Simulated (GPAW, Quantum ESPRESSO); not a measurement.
Consider MgNi3C (Pm-3m).

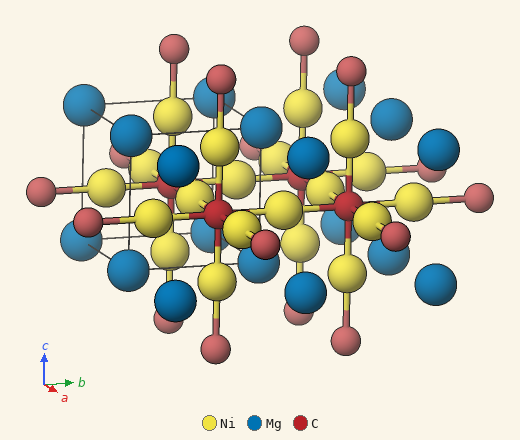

The structure (nickel yellow, magnesium blue, carbon red). 2×2×1 cells are drawn. Some periodic images of atoms are drawn too.

```cif
data_structure
_symmetry_space_group_name_H-M 'P 1'
_symmetry_Int_Tables_number 1
_cell_length_a 3.8089
_cell_length_b 3.8089
_cell_length_c 3.8089
_cell_angle_alpha 90.000
_cell_angle_beta 90.000
_cell_angle_gamma 90.000
_cell_volume 55.26
loop_
_atom_site_label
_atom_site_type_symbol
_atom_site_fract_x
_atom_site_fract_y
_atom_site_fract_z
_atom_site_occupancy
Ni1 Ni 0.50000 0.50000 0.00000 1
Ni2 Ni 0.50000 0.00000 0.50000 1
Ni3 Ni 0.00000 0.50000 0.50000 1
Mg4 Mg 0.00000 0.00000 0.00000 1
C5 C 0.50000 0.50000 0.50000 1
```

Absorber: atom 5, with 6 Ni at 1.90 Å (octahedral, site symmetry m-3m). Method: Quantum ESPRESSO XSpectra, LDA, excited-electron core hole (neutral cell), 10-atom cell with 5.4 Å between holes, 8×8×8 k points, dipole transitions, Lorentzian half width 0.3 eV up to 4 eV, rising linearly to 2.5 eV at 25 eV.

Question: Predict the near-edge structure at the C K edge.

Main maxima up to 24 eV above the zero (height): 0.4 eV (1.61), 2.5 eV (1.62), 3.9 eV (2.39), 6.8 eV (1.44) and 16.3 eV (1.12). A K edge sees empty p states; the first features are C p mixed into the empty d states of the Ni neighbours, and the broad ones above probably into the cations' higher empty bands. The total-energy difference is 286.59 eV. One term is added: -6.67 eV, since the hole is spin-paired here and a spin-polarised one costs that much less in the free atom (computed apart). The photon energy is then 279.92 eV. The functional leaves an error in such absolute values: in the free atom LDA prices this hole 2.9 eV below PBE (computed apart), and PBE is itself good to a few eV.

The C K spectrum (energy from the energy zero of the input (xe0, at the border of filled and empty states); intensity scaled to a mean of 1 over the first 20 eV; the points at xe0, where the cut of filled states can leave a spike, are interpolated):

| E (eV) | intensity |
| --- | --- |
| -2.0 | 0.06 |
| -0.5 | 0.29 |
| 1.0 | 0.80 |
| 2.5 | 1.59 |
| 4.0 | 2.33 |
| 5.5 | 1.15 |
| 7.0 | 1.42 |
| 8.5 | 0.80 |
| 10.0 | 0.43 |
| 11.5 | 0.43 |
| 13.0 | 0.57 |
| 14.5 | 0.83 |
| 16.0 | 1.10 |
| 17.5 | 0.99 |
| 19.0 | 0.78 |
| 20.5 | 0.74 |
| 22.0 | 0.68 |
| 23.5 | 0.61 |
| 25.0 | 0.57 |
| 26.5 | 0.53 |
| 28.0 | 0.47 |
| 29.5 | 0.41 |
| 31.0 | 0.39 |

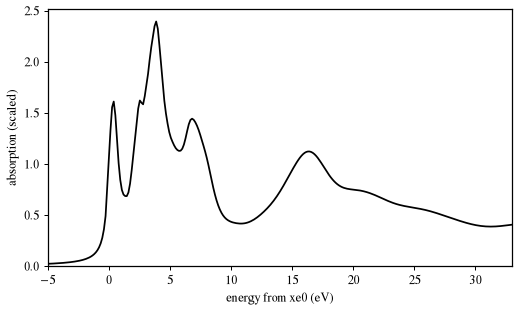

The C K edge.

The starting moments shrank to 0.00 μB or less, so this is hardly a magnetic state. The holes are only 5.4 Å apart, so the shape is probably not converged with cell size; no larger cell was run here. The structure is a published determination, not relaxed.

Run times and hardware (MgNi3C, cutoff 58 Ry), on shared hosts:

| program | run | level | atoms | k-mesh | core hole | hardware | wall time |
| --- | --- | --- | --- | --- | --- | --- | --- |
| Quantum ESPRESSO's pw.x | SCF | LDA, spin-polarised | 5 | 7×7×7 | – | 4 MPI ranks of Arm Neoverse V1 | 27 s |
| Quantum ESPRESSO's pw.x | SCF | LDA, spin-polarised | 10 | 7×7×7 | XCH | 4 MPI ranks of Arm Neoverse V1 | 2.1 min |
| Quantum ESPRESSO's xspectra.x | a stored spectrum broadened anew | LDA | 10 | 8×8×8 | XCH | 1 thread of Arm Neoverse V1 | 15 s |

Each time is that of one step. Some steps read the files of earlier runs, which need not all be listed here.

[Banner, clock and machine lines of the logs are left out without a mark of their own.]

[Logs are printed without paths, hosts, clocks, repeated set-up lines and the standing remarks that a program may print on its own settings, such as how far it seeks lower states.]

[Hosts, paths, dates, database ids (printed as entryN), source tags and the programs' standing remarks are cut or masked in the printed files.]

[Lists of maxima count a maximum above −3 eV only where it reaches 4 % of the highest in the window and stands out from its surroundings by 2 % of it (1.5 % where it reaches 55 %); shoulders and weaker maxima are passed over, and of the rest the first, up to two pre-edge ones and the few strongest are named.]

[This study's Quantum ESPRESSO runs used version 7.5.]
